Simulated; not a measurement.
# AlB (singlet): one geometry, many settings at distance B1–Al2 = 6.936 Å

What do other methods and options give for AlB (singlet) at this geometry, and how long do they take?

Method: the settings change from run to run; program: unnamed code, Gaussian basis.

19 further runs of the same task are left out: 1 for a known fault of the program, 13 that didn't finish, 5 set aside as unsound or not needed.

### 1 What is computed

The geometry derives from a PBE0/def2-TZVP stationary point (not a proven minimum). One bond is set to the value named and the two fragments are kept rigid.

2 atoms, charge 0, spin multiplicity 1.

Atoms are counted from 1 here; the program's logs count them from 0.

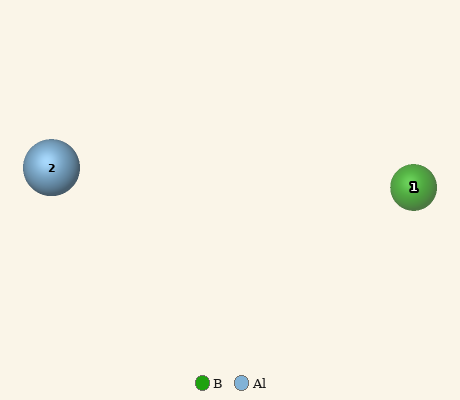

The structure; boron green, aluminium light blue; atoms are numbered from 1 in the order of the file.

Coordinates:

```csv
atom,x (Å),y (Å),z (Å)
B1,0.0000,0.0000,0.0000
Al2,0.0000,0.0000,6.9360
```

### 2 BCCD(T) on RHF/def2-SVP

in.yaml reads:

```yaml
crystal:
  periodic: [false, false, false]
  atoms:
    - {symbol: B, position_ang: [0.000000, 0.000000, 0.000000]}
    - {symbol: Al, position_ang: [0.000000, 0.000000, 6.936000]}
basis:
  gaussian: {orbitals: def2-SVP}
magnetization: {spin_polarized: false}
correlation: {method: bccd_t, electrons: outside_noble_gas, diis_vectors: 4}
scf: {omitted_lower_state_checks: [cluster_reference]}
output: {forces: true}
```

On the command line:

```bash
$ dft run in.yaml --threads 1 --pin off --events-out ev --progress --plain --max-ram 2393MiB
```

The program printed (excerpt; [...] marks lines left out):

```text
Functional definition: HF
  name "HF"
  cite "Fock, Z. Phys. 61, 126 (1930) doi:10.1007/BF01340294"
  parent pbe
[...]
302 factors; integrals over basis functions are off by at most 1.4e-4 eV
[...]
mean field -7242.42280639 eV, -266.1541290442 hartree, gradient 4.6e-6 eV, S^2 0.000000; 12 other end points of the search recorded, 0 dependent functions left out; unrestricted orbitals would lower it
6 core orbitals not correlated: weight in the atoms' cores, before any rotation towards them, 1.000 or more for the frozen orbitals, at most 0.000 for the correlated occupied ones
reference -7242.42280639 eV, -266.1541290442 hartree; 3, 3 occupied and 23, 23 virtual orbitals, 302 factors
second order -4.87247312 eV of doubles, -0.00000000 eV of singles
cycle   1  -3.42962895 eV  change    -1.2e0 eV  update   1.7e-1
[...]
cycle  34  -5.98623806 eV  change   -3.4e-8 eV  update   2.0e-8
perturbative correction -0.67652099 eV, -0.0248616877 hartree
WARN: these amplitudes may be one of several solutions (largest doubles amplitude 0.87, level shift 7.86 eV)
[...]
Total energy: -7249.08556543 eV, -266.3989809231 hartree
Atom 0 at     0.000000     0.000000     0.000000 Å, force    -0.000000     0.000000    -0.045092 eV/Å
Atom 1 at     0.000000     0.000000     6.936000 Å, force     0.000000    -0.000000     0.045092 eV/Å
Dipole moment:     0.000000    -0.000000    -0.082583 e Å
Checks for a lower state left out: cluster_reference
```

It took 0.99 s on 1 thread of Arm Neoverse V1, shared host.

From the report: correlation -6.6628 eV; largest double amplitude 0.87. The report flags that the cluster equations may have other roots.

### 3 CCSD on RHF/cc-pVDZ

in.yaml reads:

```yaml
crystal:
  periodic: [false, false, false]
  atoms:
    - {symbol: B, position_ang: [0.000000, 0.000000, 0.000000]}
    - {symbol: Al, position_ang: [0.000000, 0.000000, 6.936000]}
basis:
  gaussian: {orbitals: cc-pVDZ}
magnetization: {spin_polarized: false}
correlation: {method: ccsd, electrons: all}
scf: {lower_state_search: light}
```

Launched as before.

The program printed (excerpt; [...] marks lines left out):

```text
Functional definition: HF
  name "HF"
  cite "Fock, Z. Phys. 61, 126 (1930) doi:10.1007/BF01340294"
  parent pbe
[...]
315 factors; integrals over basis functions are off by at most 1.5e-4 eV
[...]
mean field -7245.54703352 eV, -266.2689422738 hartree, gradient 1.6e-6 eV, S^2 0.000000; 11 other end points of the search recorded, 0 dependent functions left out; unrestricted orbitals would lower it
[...]
determinant -7245.54703352 eV, -266.2689422738 hartree, with singles and doubles -7251.01419066 eV, -266.4698565928 hartree
determinant -7245.27468459 eV, -266.2589336352 hartree, with singles and doubles -7250.90471791 eV, -266.4658335434 hartree
determinant -7243.19244072 eV, -266.1824125844 hartree, with no singles and doubles
determinant -7245.54703352 eV, -266.2689422738 hartree, with singles and doubles -7251.71287699 eV, -266.4955328420 hartree
determinant -7245.27468459 eV, -266.2589336352 hartree, with singles and doubles -7251.69255577 eV, -266.4947860510 hartree
determinant -7245.34267671 eV, -266.2614322994 hartree, with singles and doubles -7250.94227370 eV, -266.4672136933 hartree
determinant -7245.34267671 eV, -266.2614322994 hartree, with singles and doubles -7251.70457092 eV, -266.4952275995 hartree
unrestricted determinant -7249.21082357 eV, -266.4035840746 hartree, S^2 1.0219
reference -7245.54703352 eV, -266.2689422738 hartree; 9, 9 occupied and 23, 23 virtual orbitals, 315 factors
second order -5.02002318 eV of doubles, -0.00000000 eV of singles
cycle   1  -3.63672216 eV  change    -1.2e0 eV  update   1.7e-1
[...]
cycle  19  -6.16584159 eV  change    7.2e-7 eV  update   2.2e-6
WARN: these amplitudes may be one of several solutions (largest doubles amplitude 0.86, level shift 7.70 eV)
Total energy: -7251.71287512 eV, -266.4955327731 hartree
```

Run time: 3.9 s. Hardware: 1 thread of Arm Neoverse V1, shared host.

From the report: correlation -6.1658 eV; T1 0.037; largest double amplitude 0.86. The report flags that the cluster equations may have other roots.

### 4 MP2 on UHF/cc-pVDZ

in.yaml reads:

```yaml
crystal:
  periodic: [false, false, false]
  atoms:
    - {symbol: B, position_ang: [0.000000, 0.000000, 0.000000]}
    - {symbol: Al, position_ang: [0.000000, 0.000000, 6.936000]}
basis:
  gaussian: {orbitals: cc-pVDZ}
magnetization: {spin_polarized: true, initial_magnetization: 0}
correlation: {method: mp2, electrons: outside_noble_gas}
accuracy: high
scf: {lower_state_search: full}
output: {forces: true}
```

Same command.

The program printed (excerpt; [...] marks lines left out):

```text
Functional definition: HF
  name "HF"
  cite "Fock, Z. Phys. 61, 126 (1930) doi:10.1007/BF01340294"
  parent pbe
[...]
538 factors; integrals over basis functions are off by at most 3.1e-9 eV
[...]
mean field -7249.21098840 eV, -266.4035901318 hartree, gradient 1.1e-8 eV, S^2 1.021899; 29 other end points of the search recorded, 0 dependent functions left out
6 core orbitals not correlated: weight in the atoms' cores, before any rotation towards them, 1.000 or more for the frozen orbitals, at most 0.000 for the correlated occupied ones
reference -7249.21098840 eV, -266.4035901318 hartree; 3, 3 occupied and 23, 23 virtual orbitals, 538 factors
second order -1.82601368 eV of doubles, -0.00000000 eV of singles
[...]
Total energy: -7251.03700208 eV, -266.4706948970 hartree
Atom 0 at     0.000000     0.000000     0.000000 Å, force     0.000000     0.000000     0.003473 eV/Å
Atom 1 at     0.000000     0.000000     6.936000 Å, force     0.000000     0.000000    -0.003473 eV/Å
Dipole moment:     0.000000     0.000000     0.007555 e Å
```

It took 3.4 s on 1 thread of Arm Neoverse V1, shared host.

From the report: ⟨S²⟩ of the determinant 1.022 (pure singlet: 0.00). The determinant is far from a pure spin state, so its energy mixes those of several spin states (harmless only where they are near-degenerate, as at dissociation).

### 5 CASCI(4,2)/cc-pVDZ

in.yaml reads:

```yaml
crystal:
  periodic: [false, false, false]
  atoms:
    - {symbol: B, position_ang: [0.000000, 0.000000, 0.000000]}
    - {symbol: Al, position_ang: [0.000000, 0.000000, 6.936000]}
basis:
  gaussian: {orbitals: cc-pVDZ}
hamiltonian: {pseudopotentials: {relativity: scalar}}
correlation: {active_space: {window: {electrons: 4, orbitals: 2}, fixed_orbitals: true}}
output: {forces: true}
```

Same command.

The program printed (excerpt; [...] marks lines left out):

```text
Functional definition: HF
  name "HF"
  cite "Fock, Z. Phys. 61, 126 (1930) doi:10.1007/BF01340294"
  parent pbe
[...]
315 factors; integrals over basis functions are off by at most 1.5e-4 eV
[...]
mean field -7256.47762222 eV, -266.6706339993 hartree, gradient 9.7e-7 eV, S^2 0.000000; 10 other end points of the search recorded, 0 dependent functions left out
reference -7256.47762222 eV, -266.6706339993 hartree; 9, 9 occupied and 23, 23 virtual orbitals, 315 factors
state -7256.47762222 eV, -266.6706339993 hartree
[...]
Total energy: -7256.47762222 eV, -266.6706339993 hartree
Relativity: scalar
Atom 0 at     0.000000     0.000000     0.000000 Å, force     0.000000    -0.000000     0.338372 eV/Å
Atom 1 at     0.000000     0.000000     6.936000 Å, force    -0.000000     0.000000    -0.338372 eV/Å
Dipole moment:     0.000000     0.000000     0.901533 e Å
```

Run time: 0.39 s. Hardware: 1 thread of Arm Neoverse V1, shared host.

From the report: 1 determinant; active occupations 2.00, 2.00. With so small a space the active step adds no correlation: the energy is the mean field's.

### 6 CISD/cc-pVDZ

in.yaml reads:

```yaml
crystal:
  periodic: [false, false, false]
  atoms:
    - {symbol: B, position_ang: [0.000000, 0.000000, 0.000000]}
    - {symbol: Al, position_ang: [0.000000, 0.000000, 6.936000]}
basis:
  gaussian: {orbitals: cc-pVDZ}
correlation: {active_space: {ras: {orbitals: [9, 0, 23], electrons: 18, max_holes: 2, max_particles: 2}, fixed_orbitals: true}}
output: {forces: true}
```

The command is unchanged.

The program printed (excerpt; [...] marks lines left out):

```text
Functional definition: HF
  name "HF"
  cite "Fock, Z. Phys. 61, 126 (1930) doi:10.1007/BF01340294"
  parent pbe
[...]
315 factors; integrals over basis functions are off by at most 1.5e-4 eV
[...]
mean field -7245.54703352 eV, -266.2689422738 hartree, gradient 1.6e-6 eV, S^2 0.000000; 10 other end points of the search recorded, 0 dependent functions left out
reference -7245.54703352 eV, -266.2689422738 hartree; 9, 9 occupied and 23, 23 virtual orbitals, 315 factors
state -7250.77684895 eV, -266.4611344460 hartree
[...]
Total energy: -7250.77684895 eV, -266.4611344460 hartree
Atom 0 at     0.000000     0.000000     0.000000 Å, force     0.000000    -0.000000     0.063454 eV/Å
Atom 1 at     0.000000     0.000000     6.936000 Å, force     0.000000     0.000000    -0.063454 eV/Å
Dipole moment:     0.000000     0.000000    -0.130716 e Å
```

Wall time 2.4 s (1 thread of Arm Neoverse V1, shared host).

From the report: 16,840 determinants.

### 7 MRCISD+Q(relaxed)(6,4)/def2-SVP

in.yaml reads:

```yaml
crystal:
  periodic: [false, false, false]
  atoms:
    - {symbol: B, position_ang: [0.000000, 0.000000, 0.000000]}
    - {symbol: Al, position_ang: [0.000000, 0.000000, 6.936000]}
basis:
  gaussian: {orbitals: def2-SVP}
correlation: {method: fic_mrcisd_q_relaxed, electrons: valence, active_space: {window: {electrons: 6, orbitals: 4}}}
scf: {lower_state_search: off}
```

Launched as before.

The program printed (excerpt; [...] marks lines left out):

```text
Functional definition: HF
  name "HF"
  cite "Fock, Z. Phys. 61, 126 (1930) doi:10.1007/BF01340294"
  parent pbe
[...]
302 factors; integrals over basis functions are off by at most 1.4e-4 eV
[...]
mean field -7242.42280639 eV, -266.1541290442 hartree, gradient 4.6e-6 eV, S^2 0.000000; 0 other end points of the search recorded, 0 dependent functions left out
reference -7242.42280639 eV, -266.1541290442 hartree; 9, 9 occupied and 23, 23 virtual orbitals, 302 factors
state -7245.97267159 eV, -266.2845841844 hartree
contracted CI cycle   1: correlation 0.00000000 eV, 0.0000000000 hartree, residual 9.07e0 eV
contracted CI cycle   2: correlation -2.49091443 eV, -0.0915394167 hartree, residual 2.30e0 eV
contracted CI cycle   3: correlation -2.69359461 eV, -0.0989877763 hartree, residual 7.55e-1 eV
contracted CI cycle   4: correlation -2.71465315 eV, -0.0997616634 hartree, residual 1.63e-1 eV
contracted CI cycle   5: correlation -2.71555899 eV, -0.0997949524 hartree, residual 3.68e-2 eV
contracted CI cycle   6: correlation -2.71560438 eV, -0.0997966201 hartree, residual 1.46e-2 eV
contracted CI cycle   7: correlation -2.71561193 eV, -0.0997968978 hartree, residual 5.07e-3 eV
contracted CI cycle   8: correlation -2.71561292 eV, -0.0997969340 hartree, residual 1.34e-3 eV
contracted CI cycle   9: correlation -2.71561299 eV, -0.0997969368 hartree, residual 5.89e-4 eV
contracted CI cycle  10: correlation -2.71561302 eV, -0.0997969379 hartree, residual 6.02e-4 eV
contracted CI cycle  11: correlation -2.71561305 eV, -0.0997969390 hartree, residual 3.51e-4 eV
state -7245.97267159 eV, -266.2845841844 hartree; corrected -7249.00589328 eV, -266.3960530253 hartree
Total energy: -7249.00589328 eV, -266.3960530253 hartree
Checks for a lower state left out: stability, starts, cluster_reference, orbital_swaps, neighbouring_geometries, increment
```

It took 0.72 s on 1 thread of Arm Neoverse V1, shared host.

From the report: 6 determinants; active occupations 2.00, 2.00, 1.00, 1.00.

### 8 All runs side by side

Where basis and cores are those of an earlier FCI/cc-pVDZ run (-7252.1498 eV), and the state is the same kind, the miss against it is given. † marks a result that the program doubts.

```csv
level,correlated,functions,energy (eV),from FCI (meV),time
BCCD(T) on RHF/def2-SVP †,outside noble gas,32,-7249.0856,,0.99 s
CCSD on RHF/cc-pVDZ †,all,32,-7251.7129,,3.9 s
MP2 on UHF/cc-pVDZ,outside noble gas,32,-7251.0370,1112.8,3.4 s
"CASCI(4,2)/cc-pVDZ (relativity set)",,32,-7256.4776,,0.39 s
CISD/cc-pVDZ,all,32,-7250.7768,,2.4 s
"MRCISD+Q(relaxed)(6,4)/def2-SVP",valence,32,-7249.0059,,0.72 s
```

### 9 Results

| quantity | value |
| --- | --- |
| runs | 6 |
| quickest | CASCI(4,2)/cc-pVDZ (relativity set), 0.39 s |
| slowest | CCSD on RHF/cc-pVDZ †, 3.9 s |

In words: Total energies in different bases, with other cores or another treatment of relativity can't be set against each other. CCSD on RHF/cc-pVDZ † took 10 times as long as CASCI(4,2)/cc-pVDZ (relativity set); the jobs differ in more than the method.
